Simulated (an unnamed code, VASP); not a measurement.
# Cross-check of ZrSe2 between VASP and the unnamed code, part 2 of 2

Aim: how closely do two programs agree when they are given the same cell, functional and k mesh?  The cell comes out of the VASP series on this material, whose earlier steps may have relaxed, scaled or displaced it; both programs get it as it stands.

VASP 6.6.1 and the unnamed code.

So far: The starting structure; the unnamed code: band structure, HSE06.

## (3) VASP: band structure, HSE06

Level of this step: HSE06; plane waves and PAW (Zr_sv, Se) (VASP).

The same cell, functional, mesh and smearing now go to VASP, with its own data sets and cutoff.

Lines of VASP's logs that name or quote its potential files are left out.

Input file INCAR:

```
SYSTEM = ZrSe2
PREC = Accurate
ENCUT = 400
EDIFF = 1E-06
NELM = 100
ISMEAR = 0
SIGMA = 0.02
LREAL = .FALSE.
ALGO = Normal
LHFCALC = .TRUE.
AEXX = 0.25
GGA = PE
HFSCREEN = 0.2
LASPH = .TRUE.
NBANDS = 18
PRECFOCK = Fast
LORBIT = 11
LWAVE = .FALSE.
LCHARG = .FALSE.
KPAR = 4
ISIF = 2
```

Input file POSCAR:

```
ZrSe2
1.0
    3.7980000000      0.0000000000      0.0000000000
   -1.8990000000      3.2891640000      0.0000000000
    0.0000000000      0.0000000000      6.1920000000
Zr Se
1 2
Direct
    0.0000000000      0.0000000000      0.0000000000
    0.3333330000      0.6666670000      0.2546983659
    0.6666670000      0.3333330000      0.7453016341
```

Input file KPOINTS:

```
Automatic mesh
0
Gamma
4 4 4
0 0 0
```

Input file KPOINTS_OPT:

```
Line mode
8
Line-mode
Reciprocal
  0.00000000   0.00000000   0.00000000 GAMMA
  0.50000000   0.00000000   0.00000000 M

  0.50000000   0.00000000   0.00000000 M
  0.33333333   0.33333333   0.00000000 K

  0.33333333   0.33333333   0.00000000 K
  0.00000000   0.00000000   0.00000000 GAMMA

  0.00000000   0.00000000   0.00000000 GAMMA
  0.00000000   0.00000000   0.50000000 A

  0.00000000   0.00000000   0.50000000 A
  0.50000000   0.00000000   0.50000000 L

  0.50000000   0.00000000   0.50000000 L
  0.33333333   0.33333333   0.50000000 H

  0.33333333   0.33333333   0.50000000 H
  0.00000000   0.00000000   0.50000000 A

  0.50000000   0.00000000   0.50000000 L
  0.50000000   0.00000000   0.00000000 M

  0.33333333   0.33333333   0.00000000 K
  0.33333333   0.33333333   0.50000000 H
```

Potentials, in the order of the species: Zr_sv and Se (PBE family, release 64).

Command:

```bash
> mpirun -np 4 vasp_std
```

Numbers of over 12 decimals in the logs are rounded to 6 here.

Output:

```text
[banner, memory and clock lines left out]
running    4 mpi-ranks, on    1 nodes
 distrk:  each k-point on    1 cores,    4 groups
 distr:  one band on    1 cores,    1 groups

 POSCAR found type information on POSCAR ZrSe
 POSCAR found :  2 types and       3 ions
 LDA part: xc-table for (Slater+PW92), standard interpolation
 found WAVECAR, reading the header
 POSCAR, INCAR and KPOINTS ok, starting setup
 FFT: planning ... GRIDC
 FFT: planning ... GRID_SOFT
 FFT: planning ... GRID
 reading WAVECAR
 the WAVECAR file was read successfully
 initial charge from wavefunction
 entering main loop
       N       E                     dE             d eps       ncg     rms          rms(c)
DAV:   1    -0.233630366966E+02   -0.23363E+02   -0.11962E+00   488   0.620E+00    0.290E+00
DAV:   2    -0.233223247333E+02    0.40712E-01   -0.97941E-02   478   0.235E+00    0.175E+00
DAV:   3    -0.233228797625E+02   -0.55503E-03   -0.40595E-02   548   0.108E+00    0.107E+00
DAV:   4    -0.233226031884E+02    0.27657E-03   -0.29815E-03   606   0.365E-01    0.590E-01
DAV:   5    -0.233220975516E+02    0.50564E-03   -0.18942E-03   516   0.224E-01    0.299E-01
DAV:   6    -0.233221199721E+02   -0.22421E-04   -0.32476E-04   534   0.926E-02    0.150E-01
DAV:   7    -0.233220905119E+02    0.29460E-04   -0.42425E-05   524   0.415E-02    0.841E-02
DAV:   8    -0.233220884533E+02    0.20586E-05   -0.15225E-05   580   0.235E-02    0.443E-02
DAV:   9    -0.233220881216E+02    0.33170E-06   -0.18922E-06   448   0.114E-02
   1 F= -.23322088E+02 E0= -.23322088E+02  d E =-.240353E-16
 Start KPOINTS_OPT (optional k-point list driver)
k-point batch [1-13\72]
       N       E                     dE             ncg
DAV:   1    -0.113337727449E+04   -0.74532E+04      468
DAV:   2    -0.342608384715E+04   -0.22927E+04      612
DAV:   3    -0.362415176412E+04   -0.19807E+03      760
DAV:   4    -0.363025136113E+04   -0.60996E+01      638
DAV:   5    -0.363044212115E+04   -0.19076E+00      724
DAV:   6    -0.363044841467E+04   -0.62935E-02      720
DAV:   7    -0.363044854660E+04   -0.13193E-03      710
DAV:   8    -0.363044854929E+04   -0.26881E-05      534
DAV:   9    -0.363044854938E+04   -0.90259E-07      492
[...]
k-point batch [66-72\72]
       N       E                     dE             ncg
DAV:   1     0.355611001292E+04   -0.61256E+04      260
DAV:   2     0.244415509896E+04   -0.11120E+04      290
DAV:   3     0.235424291488E+04   -0.89912E+02      398
DAV:   4     0.235112398030E+04   -0.31189E+01      342
DAV:   5     0.235103493232E+04   -0.89048E-01      360
DAV:   6     0.235103254286E+04   -0.23895E-02      350
DAV:   7     0.235103249032E+04   -0.52545E-04      382
DAV:   8     0.235103248913E+04   -0.11843E-05      278
DAV:   9     0.235103248909E+04   -0.41425E-07      244
```

OUTCAR, selected parts (step 3):

```text
ion  position               nearest neighbor table
   1  0.000  0.000  0.000-   2 2.70   3 2.70   2 2.70   3 2.70   3 2.70   2 2.70
   2  0.333  0.667  0.255-   1 2.70   1 2.70   1 2.70
   3  0.667  0.333  0.745-   1 2.70   1 2.70   1 2.70

  LATTYP: Found a hexagonal cell.
 ALAT       =     3.7980000000
 C/A-ratio  =     1.6303317536

 Subroutine GETGRP returns: Found 12 space group operations
 (whereof 12 operations were pure point group operations)

The static configuration has the point symmetry D_3d.

 Found     13 irreducible k-points:

   k-points           NKPTS =     13   k-points in BZ     NKDIM =     64   number of bands    NBANDS=     18

   dimension x,y,z NGX =    28 NGY =   28 NGZ =   40
   dimension x,y,z NGXF=    56 NGYF=   56 NGZF=   80

   ENCUT  =  400.0 eV  29.40 Ry    5.42 a.u.   6.19  6.19 10.10*2*pi/ulx,y,z

   NELECT =      24.0000    total number of electrons

 k-points in reciprocal lattice and weights: Automatic mesh
   0.00000000  0.00000000  0.00000000       0.016
   0.25000000  0.00000000  0.00000000       0.094
   0.50000000  0.00000000  0.00000000       0.047
   0.25000000  0.25000000  0.00000000       0.094
   0.00000000  0.00000000  0.25000000       0.031
   0.25000000  0.00000000  0.25000000       0.094
   0.00000000  0.25000000  0.25000000       0.094
   0.50000000  0.00000000  0.25000000       0.094
   0.25000000  0.25000000  0.25000000       0.188
   0.00000000  0.00000000  0.50000000       0.016
   0.25000000  0.00000000  0.50000000       0.094
   0.50000000  0.00000000  0.50000000       0.047
   0.25000000  0.25000000  0.50000000       0.094

  exchange ACFDT corr.  =         0.00000000  see jH, gK, PRB 81, 115126

 average (electrostatic) potential at core
       1 -75.7472       2 -49.5694       3 -49.5694

 E-fermi :   3.9553

 k-point     1 :       0.0000    0.0000    0.0000
  band No.  band energies     occupation
    ...
      8       0.8550      2.00000
      9       0.8551      2.00000
     10       3.7640      2.00000
     11       3.7640      2.00000
     12       3.8464      2.00000
     13       5.6313      0.00000
     14       5.6313      0.00000
     15       6.1323      0.00000
     16       8.8363      0.00000
     17       8.8363      0.00000
    ...

 k-point     2 :       0.2500    0.0000    0.0000
  band No.  band energies     occupation
    ...
      8       0.3013      2.00000
      9       0.8498      2.00000
     10       1.0800      2.00000
     11       2.6388      2.00000
     12       3.0882      2.00000
     13       5.3600      0.00000
     14       6.7647      0.00000
     15       6.9381      0.00000
     16       8.8419      0.00000
     17       9.0168      0.00000
    ...

 k-point     3 :       0.5000    0.0000    0.0000
  band No.  band energies     occupation
    ...
      8       0.5166      2.00000
      9       0.8938      2.00000
     10       1.0680      2.00000
     11       1.3946      2.00000
     12       2.2823      2.00000
     13       4.9897      0.00000
     14       7.2700      0.00000
     15       7.6615      0.00000
     16       9.4637      0.00000
     17       9.7126      0.00000
    ...

  Total       -0.1347151     -0.1347151     -0.2377631     -0.0000000     -0.0000000      0.0000000
  in kB       -2.7903300     -2.7903292     -4.9247425     -0.0000000     -0.0000000      0.0000000
  external PRESSURE =      -3.5018005 kB  Pullay stress =       0.0000000 kB

  energy-cutoff  :      400.00
  volume of cell :       77.35
      direct lattice vectors                 reciprocal lattice vectors
     3.798000000  0.000000000  0.000000000     0.263296472  0.152014311  0.000000000
    -1.899000000  3.289164000  0.000000000     0.000000000  0.304028622  0.000000000
     0.000000000  0.000000000  6.192000000     0.000000000  0.000000000  0.161498708

 POSITION                                       TOTAL-FORCE (eV/Angst)
 -----------------------------------------------------------------------------------
      0.00000      0.00000      0.00000        -0.000000      0.000000      0.000000
     -0.00000      2.19278      1.57709        -0.000000      0.000000     -0.306385
      1.89900      1.09639      4.61491         0.000000      0.000000      0.306385
 -----------------------------------------------------------------------------------
    total drift:                               -0.000000      0.000001      0.000000

  FREE ENERGIE OF THE ION-ELECTRON SYSTEM (eV)
  ---------------------------------------------------
  free  energy   TOTEN  =       -23.3220881216 eV

  energy  without entropy=      -23.3220881216  energy(sigma->0) =      -23.32208812

 total charge
# of ion       s       p       d       tot
------------------------------------------
    1        2.164   6.017   1.329   9.510
    2        1.472   2.459   0.027   3.959
    3        1.472   2.459   0.027   3.959
--------------------------------------------------
tot          5.109  10.936   1.383  17.427

[... 3 further parts left out ...]
```

The run ends at a pressure of -0.35 GPa, with forces up to 0.31 eV/Å.

## (4) Differences

Known differences besides the PAW data sets themselves: exact exchange at q = 0 is treated differently, which shows on coarse meshes; VASP keeps PBE cores, the unnamed code makes them for the functional; the data sets hold 44 valence electrons in the unnamed code (default PAW (the set named soft_2) files) and 24 in VASP; the cutoff is 420 eV in the unnamed code and 400 eV in VASP; VASP takes a coarser grid for exact exchange (PRECFOCK = Fast). Total energies have different zeros and are not compared.

Compared:

```tsv
quantity	unnamed code	VASP	difference
pressure (GPa)	-0.19	-0.35	+0.16
gap over the path points (eV)	0.941	0.952	-0.011
```

Forces (eV/Å; atoms numbered as in POSCAR):

```tsv
atom	unnamed code x, y, z	VASP x, y, z
Zr1	0.000, 0.000, 0.000	0.000, 0.000, 0.000
Se2	0.000, 0.000, -0.290	0.000, 0.000, -0.306
Se3	0.000, 0.000, 0.290	0.000, 0.000, 0.306
```

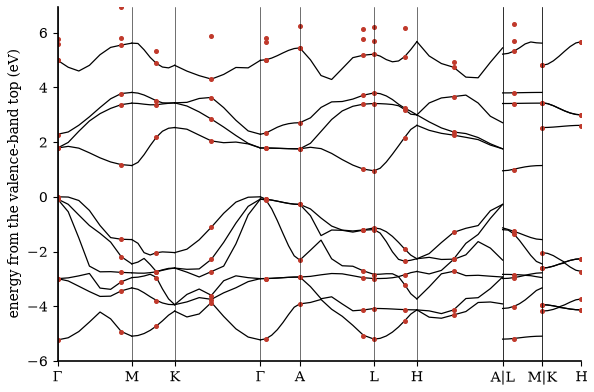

Bands from VASP (lines) and levels from the unnamed code (dots). Dots without a line are higher empty bands that the VASP plot leaves out.

Levels at points of the path, from each program's valence-band top (eV; 4 filled, then empty):

```tsv
k (reciprocal lattice)	unnamed code	VASP
0.000 0.000 0.000	-2.99 -0.08 -0.08 0.00 1.78 1.78 2.28	-2.99 -0.08 -0.08 0.00 1.78 1.78 2.29
0.429 0.000 0.000	-3.12 -2.77 -2.20 -1.55 1.17 3.36 3.77	-3.11 -2.76 -2.19 -1.55 1.18 3.37 3.77
0.405 0.190 0.000	-2.95 -2.75 -2.74 -2.05 2.17 3.36 3.51	-2.94 -2.74 -2.73 -2.04 2.18 3.37 3.51
0.190 0.190 0.000	-3.61 -2.74 -2.29 -1.11 2.03 2.83 3.63	-3.60 -2.73 -2.28 -1.11 2.04 2.84 3.63
0.000 0.000 0.071	-2.99 -0.12 -0.09 -0.09 1.78 1.78 2.32	-2.99 -0.12 -0.09 -0.09 1.78 1.78 2.33
0.000 0.000 0.500	-2.94 -2.32 -0.28 -0.28 1.75 1.75 2.70	-2.93 -2.31 -0.28 -0.28 1.75 1.75 2.71
0.429 0.000 0.500	-2.96 -2.72 -1.22 -1.21 1.00 3.38 3.71	-2.96 -2.71 -1.22 -1.21 1.01 3.39 3.72
0.500 0.000 0.500	-2.99 -2.84 -1.20 -1.14 0.94 3.40 3.79	-2.99 -2.84 -1.20 -1.14 0.95 3.41 3.80
0.381 0.238 0.500	-3.22 -2.86 -2.36 -1.91 2.16 3.19 3.24	-3.21 -2.85 -2.35 -1.91 2.17 3.19 3.24
0.190 0.190 0.500	-2.73 -2.29 -2.28 -1.30 2.25 2.36 3.66	-2.72 -2.29 -2.28 -1.30 2.25 2.37 3.66
```

The forces differ by 7.9 meV/Å r.m.s., which is 5.4 % of the r.m.s. force of 0.14 eV/Å (both taken over all components). Among the levels compared (up to four filled and three empty ones at each point), filled levels agree within 8 meV and empty ones within 11 meV.

## (5) Summary of results

* difference in gap over the path points (band structure, HSE06): -0.011 eV
* r.m.s. force difference (band structure, HSE06): 7.9 meV/Å

**Reading.** The r.m.s. force difference is 7.9 meV/Å (band structure, HSE06), within the 12 meV/Å picked in this series as the mark of a large difference. How closely two codes agree says nothing of how well the functional describes the real material.

[Lines on the potential files, build, host, timing and source positions are cut from VASP's logs without a mark.]

[Logs are printed without paths, hosts, clocks, repeated set-up lines and the standing remarks that a program may print on its own settings, such as how far it seeks lower states.]

[Hosts, paths, dates, database ids (printed as entryN), source tags and the programs' standing remarks are cut or masked in the printed files.]
